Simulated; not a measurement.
# GaBO₃ seen along its three axes

GaBO₃ in the trigonal space group R3̄c; a = 4.585 Å and c = 14.175 Å. Cell and atoms were relaxed with PBEsol.

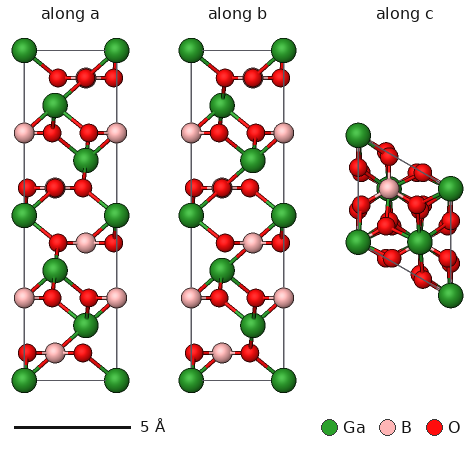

Down c the outline of the cell is a rhombus with angles of 60° and 120°, 4.58 Å on a side. The other two views show the cell's height c = 14.17 Å.

Atoms that lie behind one another merge in such a view: the 50 balls drawn show at 30 places down a, 30 places down b and 28 places down c.

The run says nothing on whether this crystal structure is the stable one.

Run time: 9.4 s on 4 threads of Arm Neoverse V1, shared host (cell relaxation, PBEsol, GaBO3, 10 atoms, k-mesh 7×7×7, cutoff 420 eV).
